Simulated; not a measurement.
# Collinear magnetic orders of EuZn2Sb2

Aim: find out whether EuZn2Sb2 carries moments, and which collinear order costs least.

Method: PBEsol with U = 6 eV on Eu f; plane-wave spin-polarised DFT, collinear, default PAW files, self-consistent single point.

**What experiment says.**

For EuZn2Sb2, trigonal (single crystal grown from Zn-Sb flux, 1.72 K), “Observation of paramagnetic spin-degeneracy lifting in EuZn2Sb2” (2024, arxiv:2407.14481) gives, by SQUID magnetisation: moment (saturated moment per Eu, field in ab plane above 3.4 T) 6.59 μB [field-polarised saturation moment converted from 70 emu/g, not the zero-field ordered …].

Report form: the programs' logs are mostly left out.

## Step 1: The starting structure

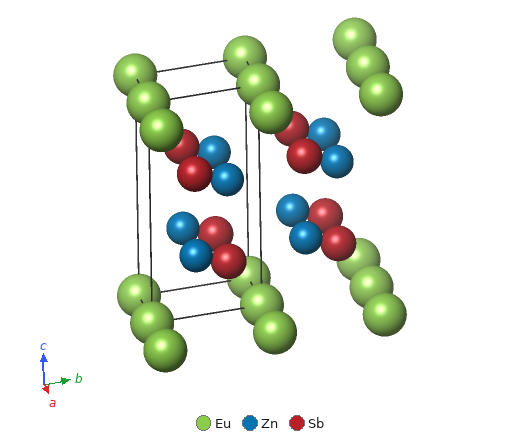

Start, viewed slightly off an axis; europium green, zinc blue, antimony red. 2×2×1 cells are drawn. Some periodic images of atoms are drawn too.

As a file:

```cif
data_structure
_symmetry_space_group_name_H-M 'P-3m1'
_symmetry_Int_Tables_number 164
_cell_length_a 4.5109
_cell_length_b 4.5109
_cell_length_c 7.5225
_cell_angle_alpha 90.000
_cell_angle_beta 90.000
_cell_angle_gamma 120.000
_cell_volume 132.56
loop_
_atom_site_label
_atom_site_type_symbol
_atom_site_symmetry_multiplicity
_atom_site_Wyckoff_symbol
_atom_site_fract_x
_atom_site_fract_y
_atom_site_fract_z
_atom_site_occupancy
Eu1 Eu 1 a 0.00000 0.00000 0.00000 1
Zn1 Zn 2 d 0.66667 0.33333 0.36150 1
Sb1 Sb 2 d 0.66667 0.33333 0.73257 1
```

## Step 2: Order 1, typed as ferro +

The density is converged from the given moments; the state reached depends on that start.

All moments start parallel, the simplest order.

File input.yaml:

```yaml
crystal:
  lattice:
    - [4.5108652591, 0.0, 0.0]
    - [-2.2554326296, 3.9065239075, 0.0]
    - [0.0, 0.0, 7.52254615]
  atoms:
    - { symbol: Eu, position: [0.0, 0.0, 0.0], spin: 7.0 }
    - { symbol: Zn, position: [0.66666667, 0.33333333, 0.36150299] }
    - { symbol: Zn, position: [0.33333333, 0.66666667, 0.63849701] }
    - { symbol: Sb, position: [0.66666667, 0.33333333, 0.73257433] }
    - { symbol: Sb, position: [0.33333333, 0.66666667, 0.26742567] }
magnetization:
  spin_polarized: true
kpoints:
  mp_grid: { grid: [10, 10, 6] }
hamiltonian:
  xc: pbesol
  hubbard: { sites: [{ species: Eu, l: f, u_eff: 6.0 }] }
scf:
  occupations: { method: fermi_dirac, width: 0.05 }
  lower_state_search: "off"
checkpoint:
  write: ground.run
  compress: false
  write_wavefunctions: false
  write_every: 100000
```

On the command line:

```bash
$ dft run input.yaml --threads 4 --pin off --max-ram 8192MiB --backend cpu --events-out ev --progress --plain --runs-dir out
```

Run time: 32 s. Hardware: 4 threads of Arm Neoverse V2, shared host; peak memory 1.1 GiB.

Site moment by atom:

| atom | site moment (μB) |
| --- | --- |
| Eu1 | 6.93 |
| Zn2 | -0.01 |
| Zn3 | -0.01 |
| Sb4 | -0.02 |
| Sb5 | -0.02 |

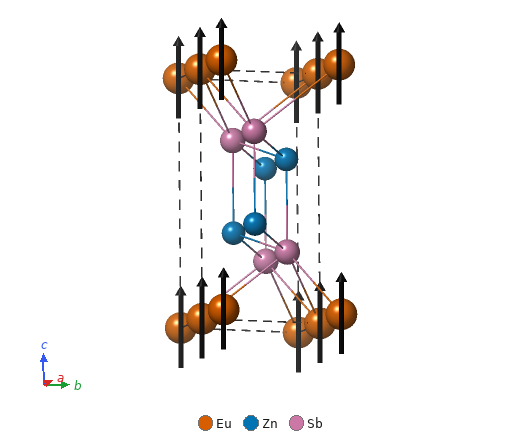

Site moment as arrows, the longest 6.93 μB. Up and down stand for the sign. Arrows give size and sign along the axis of quantisation, drawn up and down the page. Bonds to atoms that aren't drawn are left out. 2×1×1 cells are drawn. Some periodic images of atoms are drawn too.

The run ends ferromagnetic, with moments up to 6.93 μB.

## Step 3: Order 2, typed as antiferro q=(0,1/2,0) +−

Wavevectors q are in fractions of the reciprocal vectors of the first cell as typed.

Opposed moments come next; the k mesh has the same density, so that energies compare.

The cell is doubled to 10 atoms to hold this order.

input.yaml, the sections that differ from step 2:

```yaml
crystal:
  lattice:
    - [4.5108652591, 0.0, 0.0]
    - [-4.5108652592, 7.813047815, 0.0]
    - [0.0, 0.0, 7.52254615]
  atoms:
    - { symbol: Eu, position: [0.0, 0.0, 0.0], spin: 7.0 }
    - { symbol: Eu, position: [0.0, 0.5, 0.0], spin: -7.0 }
    - { symbol: Zn, position: [0.66666667, 0.166666665, 0.36150299] }
    - { symbol: Zn, position: [0.66666667, 0.666666665, 0.36150299] }
    - { symbol: Zn, position: [0.33333333, 0.333333335, 0.63849701] }
    - { symbol: Zn, position: [0.33333333, 0.833333335, 0.63849701] }
    - { symbol: Sb, position: [0.66666667, 0.166666665, 0.73257433] }
    - { symbol: Sb, position: [0.66666667, 0.666666665, 0.73257433] }
    - { symbol: Sb, position: [0.33333333, 0.333333335, 0.26742567] }
    - { symbol: Sb, position: [0.33333333, 0.833333335, 0.26742567] }
kpoints:
  mp_grid: { grid: [10, 5, 6] }
# magnetization, hamiltonian, scf, checkpoint: as in step 2
```

The job ended after 68 s (4 threads; peak memory 3.6 GiB; 4.5 min of CPU time).

Site moment by atom:

| atom | site moment (μB) |
| --- | --- |
| Eu1 | 6.94 |
| Eu2 | -6.94 |
| Zn3 | 0.00 |
| Zn4 | 0.00 |
| Zn5 | 0.00 |
| Zn6 | 0.00 |
| Sb7 | 0.00 |
| Sb8 | 0.00 |
| Sb9 | 0.00 |
| Sb10 | 0.00 |

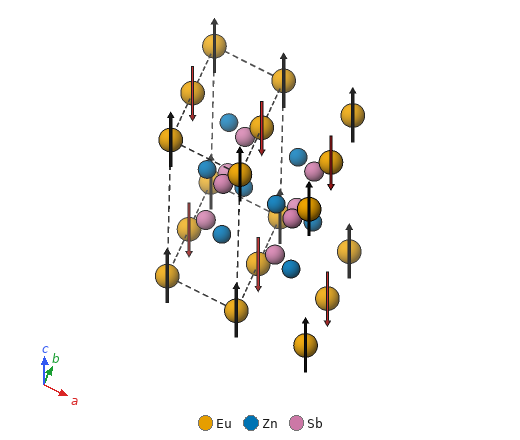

Site moment as arrows, the longest 6.94 μB. Up and down stand for the sign. Arrows give size and sign along the axis of quantisation, drawn up and down the page. The two directions have two colours. 2×1×1 cells are drawn. Some periodic images of atoms are drawn too.

The run ends antiferromagnetic, with moments up to 6.94 μB, 0.0878 meV an atom above the first run in free energy.

## Step 4: Ranking

Lowest of the starts tried; no proof of the ground state. Ranking, by row:

| typed order | final state | order kept | energy over the lowest (meV an atom) | energy (meV a magnetic atom) | largest moment (μB) | net moment (μB a cell) | atoms |
| --- | --- | --- | --- | --- | --- | --- | --- |
| ferro + | ferromagnetic | yes | 0 | 0 | 6.931 | 6.996 | 5 |
| antiferro q=(0,1/2,0) +- | antiferromagnetic | yes | 0.088 | 0.439 | 6.937 | 0 | 10 |

## Step 5: What came out

```yaml
lowest_state_found: ferromagnetic (typed ferro +)
largest_site_moment_in_that_state: 6.93 μB
net_moment_a_cell_in_that_state: 7 μB
next_state: antiferromagnetic, 0.439 meV a magnetic atom higher
```

**Reading.** Of the runs that finished, the ferromagnetic state from the start «ferro +» lies lowest, with moments up to 6.93 μB, 0.44 meV a magnetic atom below the next, an antiferromagnetic state. The two lowest states lie so close that the mesh, the functional or spin–orbit coupling could swap them. The moments on Eu change by no more than 1 % between the orders, so they keep their size. These are free energies at a smearing of 0.05 eV; extrapolated to zero width the step to the next state is 0.335 meV a magnetic atom.

Caveats: Only free energies at a smearing of 0.05 eV are compared; with states at the Fermi level the differences shift at zero width. Only 2 distinct end states were reached, which is no proof of the ground state: further patterns and wavevectors are not in the ranking. Computed site moments are spin alone, and a bulk measurement is set against the net moment of the parallel state; measured ones hold the orbital part as well. The cell is a computed entry of a database, at its computed volume; whether it is the phase that this substance takes at low temperature was not checked, so the results belong to this structure alone. The program's own search for lower states was off in the run that this rests on. The 4f shell is half filled, so it carries no orbital moment to first order.

Comparison with the measured values:

| quantity | measured | PBEsol with U = 6 eV on Eu f |
| --- | --- | --- |
| moment (net of the parallel state, a Eu) (μB) | 6.59 | 7.00 (+6.2 %) |

Measured values from arxiv:2407.14481 (2024).

Verdict: The moment is off by +6.2 %. No cell relaxation is part of this session.

[Logs and program files are shortened in this print: banners, set-up blocks, solver, clock and traceback lines can be left out without a mark of their own.]

[Logs are printed without paths, hosts, clocks, repeated set-up lines and the standing remarks that a program may print on its own settings, such as how far it seeks lower states.]

[Hosts, paths, dates, database ids (printed as entryN), source tags and the programs' standing remarks are cut or masked in the printed files.]

[Where a cell is said to come from a database of computed structures, the database is the Materials Project.]
